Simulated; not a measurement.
# TiSi₂: reflectivity from infrared to ultraviolet

Zhiqinite (TiSi₂) in the orthorhombic space group Fddd, a = 4.773 Å, b = 8.236 Å and c = 8.523 Å. The program computed the response with PBE, for independent particles, on a mesh of 6 × 6 × 6 k-points. The carriers enter as a Drude term with a damping of 0.03 eV, which is set by hand. The field points along the crystal's 8.24 Å period.

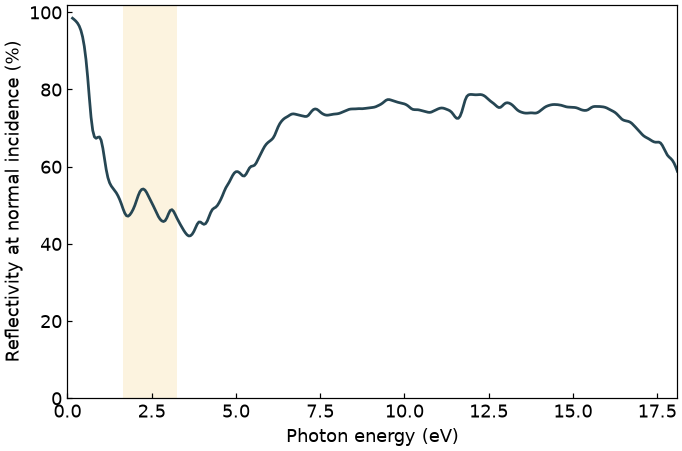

At 0.5 eV the metal reflects 91 % of the light. Within the visible range (shaded) the value runs between 46 and 54 %. The carriers alone would have a plasma energy of 5.2 eV; transitions between bands shape the curve as well.

The mesh is coarse for a metal, so the part at low energy may not be settled. Local fields are left out.

Run time: 42 s on 4 threads of Intel Xeon Platinum 8375C at 2.90GHz (Ice Lake), shared host (SCF and optical response, PBE, TiSi2, 6 atoms, k-mesh 6×6×6, cutoff 420 eV, dense mesh 6×6×6).
